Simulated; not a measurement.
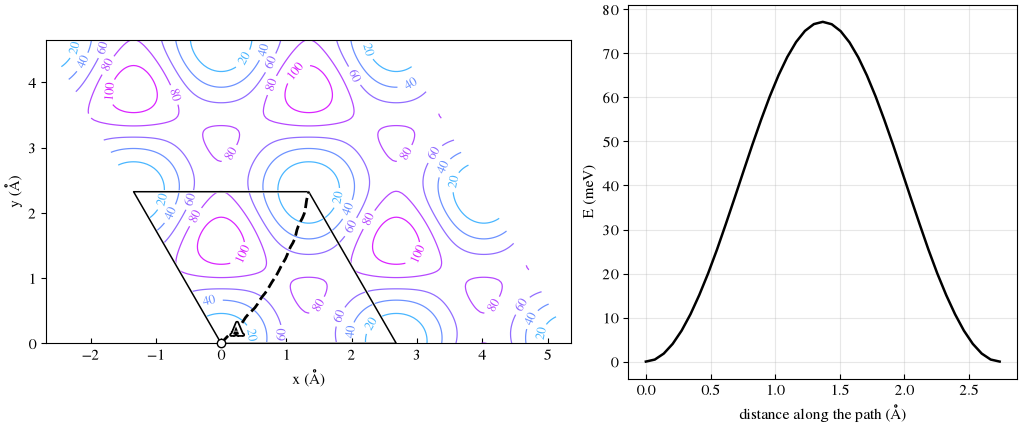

Cl on a Rh(111) slab cut from the Fm-3m phase, its upper half relaxed before the scan (12 atoms of substrate and one adsorbate in a 2 × 2 cell). Cl is moved over the surface cell at a fixed height above a rigid substrate; the origin of the map has the adsorbate above Rh9; the height is held at 2.50 Å. Places are given modulo a cell vector. The map is drawn in real space over the plane of the surface. The scan uses a 6 × 6 grid; 10 points were computed and 26 follow by symmetry. Places are given in fractions of the 1 × 1 surface cell. Energies: meV, counted from the lowest grid point. The runs have no spin polarisation, so an open-shell adsorbate far from the surface lies too high. At a fixed height the lowest place need not be the adsorption site. Computed with DFT PBE+D3(BJ), scalar-relativistic, plane waves, PAW. Settings: cutoff 420 eV, k-mesh 6×6×1, gaussian smearing 0.1 eV, no spin polarisation.

The picture shows contour lines labelled in meV, a line along the lowest path, the outline of one cell of the 2 × 2 shown, the energy along the path at the right, the start A. Between grid points the surface is interpolated.

### Describe the path and its barrier.

The easiest path leads from the well at the top site over a surface Rh atom, (0/6, 0/6) of the cell vectors to its copy one period on. Its highest point lies about 77 meV above the bottom of the first well on the interpolated surface, at about (0.55, 0.45) of the cell vectors. This is the barrier on the constrained surface; relaxing the other coordinates would change it.

PAW datasets: the set soft_1.

Time and hardware: a run of the calculation behind this (13 atoms in its input) took 3.9 min of wall time on 2 threads of Intel Xeon 6975P-C (Granite Rapids). Command: `dft run input.yaml --threads 2 --pin off --max-ram 6144MiB --backend cpu --events-out ev --progress --plain --runs-dir out`. The host was shared, and the program was a development build.
